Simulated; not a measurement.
**Molecular dynamics of C₃H₉NOSn (part 1 of 2)**

The run: molecular dynamics of C₃H₉NOSn. Method and program: RKS PBE/def2-SVP.

The geometry comes from this level: PBE0-D4/def2-TZVP. Figures and captions count atoms from 1; the log counts them from 0 in places.

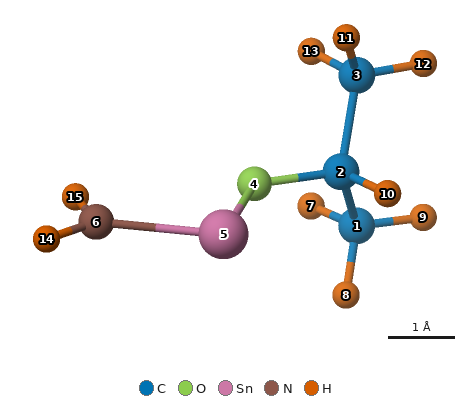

*The structure as given in the input (ball-and-stick view, seen at a tilt; atoms are numbered from 1 in the order of the input). Sticks mark near contacts.*

Bond lengths as drawn: C–C 1.52 Å, C–H 1.09 to 1.11 Å, C–O 1.41 Å, H–N 1.01 Å, N–Sn 2.00 Å and O–Sn 1.99 Å.

**Results in brief**

| quantity | value |
| --- | --- |
| outcome | finished |
| mean temperature over the second half | 304 K |
| trajectory | 20 steps, 40 fs |
| ensemble | nvt_nose_hoover |
| temperature in the input | 500 K |
| time step | 2 fs |
| potential energy (last step) | −12613.0917 eV |
| SCF solution under orbital rotations (last step) | stable |
| largest force (length of the vector) (last step) | 3.684 eV/Å |
| dipole moment (last step) | 1.13 D |
| hardware | 4 threads of Arm Neoverse V2, 23 GiB of memory available, shared host |
| wall time | 41 s (CPU time 2.6 min) |
| peak memory | 0.67 GiB |

**Remarks**

So short a trajectory is not equilibrated. The temperature stays far from the 500 K of the thermostat over the second half: the run isn't equilibrated.

**Input file**
```yaml
crystal:
  periodic: [false, false, false]
  atoms:
    - {symbol: C, position_ang: [-0.892785, -1.659653, -0.164644]}
    - {symbol: C, position_ang: [0.332662, -0.770095, -0.060732]}
    - {symbol: C, position_ang: [1.090504, -0.699726, -1.373916]}
    - {symbol: O, position_ang: [-0.065431, 0.526764, 0.315245]}
    - {symbol: Sn, position_ang: [0.523450, 1.406699, 1.996344]}
    - {symbol: N, position_ang: [-0.541661, 3.040425, 1.536053]}
    - {symbol: H, position_ang: [-1.585830, -1.250677, -0.904410]}
    - {symbol: H, position_ang: [-1.412603, -1.710519, 0.794722]}
    - {symbol: H, position_ang: [-0.621043, -2.675057, -0.465208]}
    - {symbol: H, position_ang: [1.006831, -1.207011, 0.698186]}
    - {symbol: H, position_ang: [1.976836, -0.069493, -1.272162]}
    - {symbol: H, position_ang: [1.407976, -1.693104, -1.701985]}
    - {symbol: H, position_ang: [0.452124, -0.264590, -2.147188]}
    - {symbol: H, position_ang: [-0.609416, 3.876810, 2.092543]}
    - {symbol: H, position_ang: [-1.083414, 3.098526, 0.686451]}
basis:
  gaussian: {orbitals: def2-SVP}
hamiltonian: {xc: {name: PBE}}
md: {timestep: 2 fs, n_steps: 20, ensemble: nvt_nose_hoover, temperature: 500, initial_velocities: maxwell_boltzmann, seed: 21}
```

Run as:
```bash
dft run in.yaml --threads 4 --pin off --events-out ev --progress --plain --max-ram 11315MiB
```

**The program's output**
```
Functional definition: PBE
  name "PBE"
  cite "Perdew, Burke & Ernzerhof, Phys. Rev. Lett. 77, 3865 (1996) doi:10.1103/PhysRevLett.77.3865"
  parent pbe
  parameter kappa = 0.804
  parameter beta = 0.06672455060314922
  exchange = pbe_x(kappa = kappa, mu = beta*pi^2/3)
  correlation = pbe_c(beta = beta)
1602 factors; their error is unknown
mean field evaluation 1: about -12590.6707 eV, gradient 1.0e2 eV
mean field evaluation 2: about -12447.2721 eV, gradient 2.3e2 eV
mean field evaluation 4: about -12611.9694 eV, gradient 2.9e1 eV
mean field evaluation 8: about -12613.6512 eV, gradient 6.4e-1 eV
mean field evaluation 16: about -12613.5891 eV, gradient 4.6e-4 eV
mean field -12613.58913358 eV, -463.5408508614 hartree, gradient 5.5e-5 eV, S^2 0.000000; 0 other end points of the search recorded, 0 dependent functions left out
the calculation of the forces begins
reference -12613.58917603 eV, -463.5408524212 hartree; 32, 32 occupied and 109, 109 virtual orbitals, 1602 factors
md step     0: t =     0.00 fs  T =   500.0 K  F+E_penalty+E_count = -12613.58913358 eV  E_kin = 0.840190 eV  conserved = -12612.74894359 eV  (31 SCF iters)
these checks for a lower state are left out or cut short: starts, cluster_reference, orbital_swaps, neighbouring_geometries, increment
1602 factors; their error is unknown
mean field -12613.22246526 eV, -463.5273760489 hartree, gradient 9.5e-6 eV, S^2 0.000000; 0 other end points of the search recorded, 0 dependent functions left out
[... from here on the field's lines of each further geometry are left out, up to the last ...]
md step     1: t =     2.00 fs  T =   351.9 K  F+E_penalty+E_count = -12613.22246526 eV  E_kin = 0.591280 eV  conserved = -12612.63120230 eV  (32 SCF iters)
md step     2: t =     4.00 fs  T =   283.4 K  F+E_penalty+E_count = -12613.14491533 eV  E_kin = 0.476155 eV  conserved = -12612.66890791 eV  (33 SCF iters)
md step     3: t =     6.00 fs  T =   272.5 K  F+E_penalty+E_count = -12613.13471965 eV  E_kin = 0.457822 eV  conserved = -12612.67731811 eV  (33 SCF iters)
md step     4: t =     8.00 fs  T =   214.1 K  F+E_penalty+E_count = -12612.99009593 eV  E_kin = 0.359777 eV  conserved = -12612.63112715 eV  (32 SCF iters)
md step     5: t =    10.00 fs  T =   352.3 K  F+E_penalty+E_count = -12613.31615586 eV  E_kin = 0.592050 eV  conserved = -12612.72558077 eV  (32 SCF iters)
md step     6: t =    12.00 fs  T =   360.7 K  F+E_penalty+E_count = -12613.26856209 eV  E_kin = 0.606111 eV  conserved = -12612.66491237 eV  (32 SCF iters)
md step     7: t =    14.00 fs  T =   316.1 K  F+E_penalty+E_count = -12613.21287076 eV  E_kin = 0.531104 eV  conserved = -12612.68529652 eV  (32 SCF iters)
md step     8: t =    16.00 fs  T =   301.0 K  F+E_penalty+E_count = -12613.18285565 eV  E_kin = 0.505755 eV  conserved = -12612.68175870 eV  (32 SCF iters)
md step     9: t =    18.00 fs  T =   229.9 K  F+E_penalty+E_count = -12613.05839737 eV  E_kin = 0.386324 eV  conserved = -12612.67784684 eV  (32 SCF iters)
md step    10: t =    20.00 fs  T =   270.3 K  F+E_penalty+E_count = -12613.12354360 eV  E_kin = 0.454210 eV  conserved = -12612.67634333 eV  (34 SCF iters)
md step    11: t =    22.00 fs  T =   329.7 K  F+E_penalty+E_count = -12613.22631234 eV  E_kin = 0.553951 eV  conserved = -12612.68104406 eV  (32 SCF iters)
md step    12: t =    24.00 fs  T =   329.1 K  F+E_penalty+E_count = -12613.22912148 eV  E_kin = 0.553058 eV  conserved = -12612.68674238 eV  (32 SCF iters)
md step    13: t =    26.00 fs  T =   329.0 K  F+E_penalty+E_count = -12613.21934470 eV  E_kin = 0.552800 eV  conserved = -12612.67937871 eV  (33 SCF iters)
md step    14: t =    28.00 fs  T =   283.7 K  F+E_penalty+E_count = -12613.13967084 eV  E_kin = 0.476793 eV  conserved = -12612.67787067 eV  (32 SCF iters)
md step    15: t =    30.00 fs  T =   287.4 K  F+E_penalty+E_count = -12613.12433963 eV  E_kin = 0.483021 eV  conserved = -12612.65849861 eV  (32 SCF iters)
md step    16: t =    32.00 fs  T =   285.5 K  F+E_penalty+E_count = -12613.14402366 eV  E_kin = 0.479765 eV  conserved = -12612.68380805 eV  (32 SCF iters)
md step    17: t =    34.00 fs  T =   317.4 K  F+E_penalty+E_count = -12613.18675575 eV  E_kin = 0.533280 eV  conserved = -12612.67570427 eV  (33 SCF iters)
md step    18: t =    36.00 fs  T =   359.6 K  F+E_penalty+E_count = -12613.26242747 eV  E_kin = 0.604204 eV  conserved = -12612.68364300 eV  (32 SCF iters)
md step    19: t =    38.00 fs  T =   273.3 K  F+E_penalty+E_count = -12613.09196619 eV  E_kin = 0.459293 eV  conserved = -12612.66121779 eV  (34 SCF iters)
the calculation of the forces begins
reference -12613.09165128 eV, -463.5225687239 hartree; 32, 32 occupied and 109, 109 virtual orbitals, 1602 factors
1602 factors; their error is unknown
mean field evaluation 192: about -12608.7330 eV, gradient 3.9e1 eV
mean field -12613.09160825 eV, -463.5225671425 hartree, gradient 1.7e-5 eV, S^2 0.000000; 1 other end points of the search recorded, 0 dependent functions left out
the calculation of the forces begins
reference -12613.09165128 eV, -463.5225687239 hartree; 32, 32 occupied and 109, 109 virtual orbitals, 1602 factors
md step    20: t =    40.00 fs  T =   279.1 K  F+E_penalty+E_count = -12613.09160825 eV  E_kin = 0.468987 eV  conserved = -12612.65407578 eV  (34 SCF iters)
```

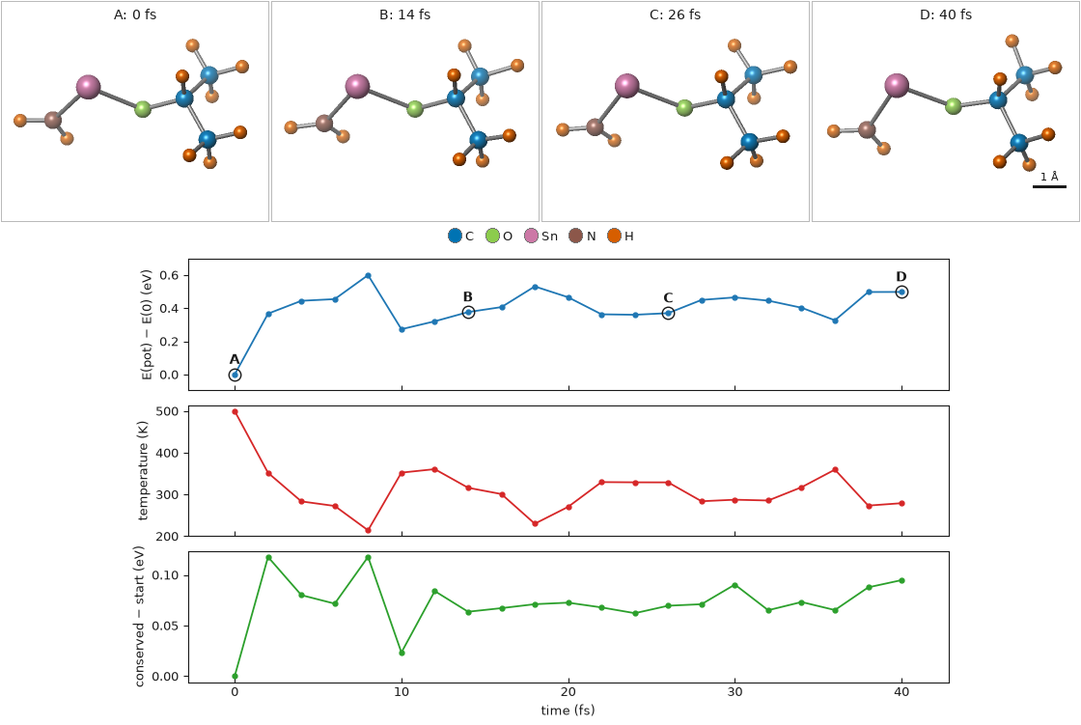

*Frames of the molecular dynamics (ball-and-stick, seen at a tilt) above the curves, on which the letters mark them.*

The trajectory kept here has 21 frames over 40 fs. The temperature starts at 500 K, ranges from 214 to 500 K and averages 304 K over the second half. The potential energy ends 0.498 eV above its first value. The conserved quantity stays within 0.12 eV. After an unweighted best fit of the last frame on the first, the root-mean-square displacement is 0.19 Å.

```
Total energy: -12613.09165128 eV, -463.5225687239 hartree
Atom 0 at    -1.027215    -1.618017    -0.281343 Å, force     0.540275    -1.765686     0.857831 eV/Å
Atom 1 at     0.271127    -0.799787    -0.189634 Å, force     0.027481     0.315349     1.397783 eV/Å
Atom 2 at     1.103001    -0.853689    -1.447264 Å, force    -0.389407     3.332686    -1.520050 eV/Å
Atom 3 at     0.030246     0.550390     0.279693 Å, force     0.115947    -1.090954    -0.646577 eV/Å
Atom 4 at     0.566909     1.439685     2.048318 Å, force    -0.750170     0.501554    -0.655429 eV/Å
Atom 5 at    -0.800541     2.931419     1.476232 Å, force     0.046811     0.877786     0.341310 eV/Å
Atom 6 at    -1.661667    -1.395289    -1.143598 Å, force    -0.194765     0.088508    -0.448444 eV/Å
Atom 7 at    -1.653760    -1.583013     0.637136 Å, force     0.110043     0.615204    -0.018040 eV/Å
Atom 8 at    -0.741750    -2.744699    -0.243927 Å, force    -0.299829     1.259533    -0.666589 eV/Å
Atom 9 at     0.897620    -1.386039     0.541756 Å, force    -0.092365     0.344693     0.233018 eV/Å
Atom 10 at     2.137520    -0.389627    -1.328205 Å, force    -1.053931     0.255540    -0.050693 eV/Å
Atom 11 at     1.367745    -1.829595    -1.668126 Å, force     0.327666    -2.987159    -0.638535 eV/Å
Atom 12 at     0.547000    -0.437468    -2.411479 Å, force     1.012563    -0.407847     1.670656 eV/Å
Atom 13 at    -0.879534     3.897585     1.889402 Å, force     0.158209    -1.053600    -0.264839 eV/Å
Atom 14 at    -1.334867     2.920324     0.583123 Å, force     0.441472    -0.285607     0.408597 eV/Å
Dipole moment:     0.105827     0.064756     0.200938 e Å
```

**Trajectory as extended XYZ (Å, eV, eV/Å), 14 of the 21 frames kept, from step=0 to step=20**
```
15
Properties=species:S:1:pos:R:3:forces:R:3 step=0 time_fs=0.0 energy=-12613.58913 temperature=500.0
C    -0.8928   -1.6597   -0.1646    0.1665   0.0518   0.0293
C     0.3327   -0.7701   -0.0607   -0.1152   0.0408  -0.1556
C     1.0905   -0.6997   -1.3739   -0.0498  -0.0527   0.1611
O    -0.0654    0.5268    0.3152   -0.4360  -0.0144  -0.7346
Sn    0.5234    1.4067    1.9963    0.7698  -0.1759   1.1346
N    -0.5417    3.0404    1.5361   -0.0087   0.0290   0.0087
H    -1.5858   -1.2507   -0.9044   -0.3655   0.1990  -0.3648
H    -1.4126   -1.7105    0.7947   -0.2737  -0.0292   0.4752
H    -0.6210   -2.6751   -0.4652    0.1057  -0.5163  -0.1485
H     1.0068   -1.2070    0.6982    0.3456  -0.2527   0.3662
H     1.9768   -0.0695   -1.2722    0.4456   0.3192   0.0365
H     1.4080   -1.6931   -1.7020    0.1726  -0.4840  -0.1890
H     0.4521   -0.2646   -2.1472   -0.3073   0.2270  -0.4004
H    -0.6094    3.8768    2.0925   -0.0578   0.6024   0.3863
H    -1.0834    3.0985    0.6865   -0.3918   0.0561  -0.6049
15
Properties=species:S:1:pos:R:3:forces:R:3 step=2 time_fs=4.0 energy=-12613.14492 temperature=283.4
C    -0.9013   -1.6504   -0.1767   -0.6443   0.3315  -0.6176
C     0.3427   -0.8048   -0.0728    0.2250   0.8259   1.7057
C     1.0789   -0.7025   -1.3763    0.5568  -2.4502   0.0537
O    -0.0632    0.5276    0.2808    0.0237  -0.2520  -0.1269
Sn    0.5274    1.4129    2.0026    0.7358  -0.7232   0.6893
N    -0.5599    3.0167    1.5412   -0.6725   0.9292  -0.4660
H    -1.5888   -1.2598   -1.0053    0.5544  -0.1331   0.8565
H    -1.4360   -1.6099    0.8035    0.0061  -0.4641  -0.4022
H    -0.5763   -2.6434   -0.5205   -0.3179  -0.6049   0.3677
H     1.0456   -1.2486    0.7802   -0.8855   0.4505  -1.2604
H     1.9174    0.0020   -1.2013    0.3858  -0.4768  -0.4356
H     1.3378   -1.8684   -1.6381    0.0008   2.7653  -0.0586
H     0.3864   -0.2345   -2.0940   -0.0023  -0.1591  -0.4243
H    -0.6486    3.8866    2.0928   -0.0822  -0.3480  -0.4692
H    -1.0355    3.0066    0.6168    0.1161   0.3090   0.5877
15
Properties=species:S:1:pos:R:3:forces:R:3 step=3 time_fs=6.0 energy=-12613.13472 temperature=272.5
C    -0.9091   -1.6415   -0.1850    0.3425  -1.5199  -0.4857
C     0.3491   -0.8191   -0.0713   -0.5670   1.5217   1.0083
C     1.0767   -0.7176   -1.3756   -0.3402   0.5393  -0.4618
O    -0.0622    0.5271    0.2627    0.1712  -0.2030   0.3006
Sn    0.5297    1.4157    2.0061    0.6658  -0.8874   0.4589
N    -0.5710    3.0067    1.5417   -0.7399   1.4436  -0.2060
H    -1.5616   -1.2718   -1.0118    0.0829   0.1643   0.3103
H    -1.4513   -1.5822    0.7946    0.0460  -0.5621  -0.4993
H    -0.5590   -2.6937   -0.5414   -0.8897   0.9424   0.9402
H     1.0183   -1.2457    0.7552   -0.3374   0.1345  -0.5962
H     1.9235    0.0257   -1.1846   -0.3078  -1.1185  -0.6832
H     1.2984   -1.8048   -1.6046    0.5726   1.0170  -0.6759
H     0.3268   -0.2103   -2.1184    1.2384  -0.9430   0.7734
H    -0.6746    3.8995    2.0863   -0.0083  -0.9095  -0.8303
H    -1.0122    2.9758    0.5989    0.0709   0.3806   0.6466
```
